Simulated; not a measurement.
# Predicting a coupling of VGe3 from a short series in added charge

One exchange coupling of VGe3 was computed for several values of added charge. Fit a simple law to all rows but one, and predict the row left out.

Program: an electronic-structure code. Level of theory: LDA; plane-wave spin-polarised DFT, collinear, default PAW files, exchange couplings from one run's states. Results are calculated unless marked as measured.

The database entry behind the starting cell is an old determination (1944), so it need not match the best structure at ambient conditions.

In doubt: couplings from runs with rigid moments are approximate, which bears on exchange couplings and what follows from them; warnings of the run leave room for a lower electronic state (in some of the runs), so energies may not be the lowest and differences between runs may mislead.

### 1. The starting structure

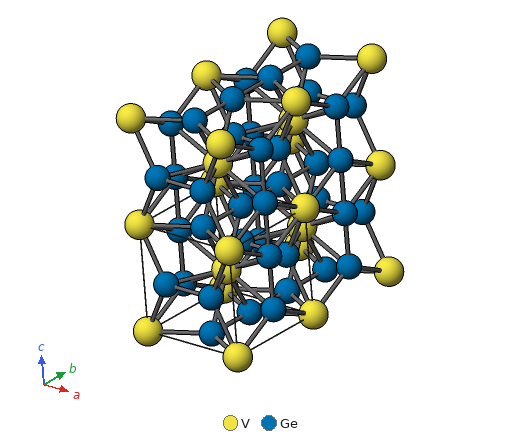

The starting structure, seen from a free direction (vanadium yellow, germanium blue). 1×2×2 cells are drawn. Some periodic images of atoms are drawn too.

### 2. The reference run

File input.yaml:

```yaml
crystal:
  lattice:
    - [4.768, 0.0, 0.0]
    - [0.0, 4.768, 0.0]
    - [0.0, 0.0, 4.768]
  atoms:
    - { symbol: V, position: [0.0, 0.0, 0.0], spin: 0.9 }
    - { symbol: V, position: [0.5, 0.5, 0.5], spin: 0.9 }
    - { symbol: Ge, position: [0.25, 0.0, 0.5] }
    - { symbol: Ge, position: [0.5, 0.75, 0.0] }
    - { symbol: Ge, position: [0.75, 0.0, 0.5] }
    - { symbol: Ge, position: [0.5, 0.25, 0.0] }
    - { symbol: Ge, position: [0.0, 0.5, 0.75] }
    - { symbol: Ge, position: [0.0, 0.5, 0.25] }
magnetization:
  spin_polarized: true
kpoints:
  mp_grid: { grid: [8, 8, 8] }
  band_path:
    path:
      - [0.0, 0.0, 0.0]
      - [0.0, 0.5, 0.0]
      - [0.5, 0.5, 0.0]
      - [0.0, 0.0, 0.0]
      - [0.5, 0.5, 0.5]
      - [0.0, 0.5, 0.0]
      - [0.5, 0.5, 0.5]
    npoints: 11
hamiltonian:
  xc: lda
scf:
  occupations: { method: fermi_dirac, width: 0.05 }
  lower_state_search: "off"
output:
  write_bands: true
  eigenstates:
    nscf_kmesh: { grid: [10, 10, 10] }
    top_band: c110
    exchange_couplings: { magnetic: [{ species: V }], moments: rigid }
checkpoint:
  read: ground.run
```

On the command line:

```bash
$ dft run input.yaml --threads 4 --pin off --max-ram 8192MiB --backend cpu --events-out ev --progress --plain --runs-dir out
```

Numbers of over 12 decimals in the logs are rounded to 6 here.

Log:

```text
[...]
k-point 0 ↑: bands = [... 51 lower, 13.9708, 13.9708, 15.6763, 15.6763, 15.6763, 17.3461, 17.3461, 17.3461, ... 9 higher]
  k-point 1 ↑: bands = [... 51 lower, 14.7343, 14.8041, 15.5700, 15.7255, 15.7255, 16.3620, 17.2514, 17.2514, ... 9 higher]
  k-point 2 ↑: bands = [... 51 lower, 15.2734, 15.6592, 15.6592, 15.9491, 15.9491, 16.1982, 17.0345, 17.0345, ... 9 higher]
  k-point 34 ↓: bands = [... 51 lower, 16.4884, 16.4884, 16.4884, 16.4884, 16.4884, 18.6211, 18.6211, 18.6211, ... 9 higher]
[key lines of the parts left out:]
SCF converged after 2 iterations
Magnetization: 2.3206 μB (56.1603 up, 53.8397 down)
Free energy (F): -31013.073832 eV
Fermi energy:    16.474687 eV
```

The job ended after 54 s (4 threads of Arm Neoverse V2, shared host; peak memory 1.2 GiB; 3.6 min of CPU time).

The state is ferromagnetic, the couplings are taken by the formula for rigid moments, and E = −Σ J_ij e_i·e_j over ordered pairs of unit vectors. The series follows the V–V pairs at 4.13 Å that are the strongest in this run. The other runs add or remove electrons against a uniform background charge and converge the same order anew.

### 3. The series

| added electrons n (a cell) | J (meV) | mean-field temperature (K) | largest moment (μB) | cheapest rotation on the mesh | gap |
| --- | --- | --- | --- | --- | --- |
| -0.5 | 7.281 | 405 | 1.08 | not negative | none |
| -0.2 | ? | ? | ? | ? | ? |
| 0 | 5.494 | 299 | 0.94 | not negative | none |
| +0.2 | 4.824 | 262 | 0.88 | not negative | none |

The cheapest rotation is the lowest energy of a small turn of the moments; a negative one marks a state that is not the lowest by its couplings. Wanted: J at added electrons n = -0.2.

### 4. The fit

J follows the band filling; over a short range a straight line is the first thing to try: |J| = a + b n.

| x = n | y = \|J\| | x − x̄ | y − ȳ | fit |
| --- | --- | --- | --- | --- |
| -0.5 | 7.281 | -0.4 | 1.41 | 7.275 |
| 0 | 5.494 | 0.100 | -0.372 | 5.514 |
| 0.2 | 4.824 | 0.3 | -1.04 | 4.810 |

With x̄ = -0.1000 and ȳ = 5.866, least squares gives b = Σ(x − x̄)(y − ȳ)/Σ(x − x̄)² = -3.522 and a = ȳ − b x̄ = 5.514. At x = -0.2 the line gives y = 6.219, so J = 6.22 meV.

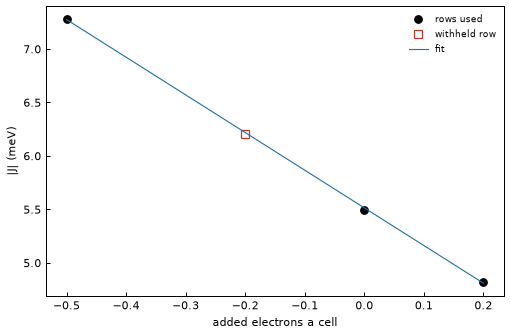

The straight-line fit, with the withheld run beside it.

### 5. Outcome

| Property | Result |
| --- | --- |
| J predicted by the fit | 6.22 meV |
| J of the withheld run | 6.21 meV |
| mean-field temperature of the withheld run | 340 K |
| largest moment of the withheld run | 1.00 μB |
| its cheapest rotation and gap | not negative, none |

**Reading.** The fit predicts 6.22 meV, and the withheld run gave 6.21 meV: a miss of under 1 %. The line holds the rows used within 1 % of J. The size of J changes by -3.5 meV for each added electron a cell. At constrained moments the reference run gives 8.11 meV for these pairs.

What this leaves open: Couplings at rigid moments can miss size and sign. Doping is by a uniform background charge. Temperatures are mean-field values for classical spins, which lie above the model's own transition. Against total energies, these couplings put the other orders at 41 meV («antiferro q=(0,0,1/2) +−+−», self-consistent 31) a magnetic atom above «ferro ++» (free energies at a smearing of 0.05 eV; pairs out to 10.7 Å, the last 1 Å of which moves the sums by up to 3.1 meV; q in fractions of the reciprocal vectors of the smallest cell). Against total energies, removing the moments altogether costs 31 meV a magnetic atom in free energy at this smearing and 39 meV at zero width, no more than the order of the 39 meV that disordering costs in the model, so a model of fixed moments is doubtful. The cell is a database entry; whether it is the phase that this substance takes at low temperature was not checked, so the results belong to this structure alone. The program's own search for lower states was off in the run that this rests on.

[Logs and program files are shortened in this print: banners, set-up blocks, solver, clock and traceback lines can be left out without a mark of their own.]

[Logs are printed without paths, hosts, clocks, repeated set-up lines and the standing remarks that a program may print on its own settings, such as how far it seeks lower states.]

[Hosts, paths, dates, database ids (printed as entryN), source tags and the programs' standing remarks are cut or masked in the printed files.]

[Where a cell is said to come from a database of computed structures, the database is the Materials Project.]
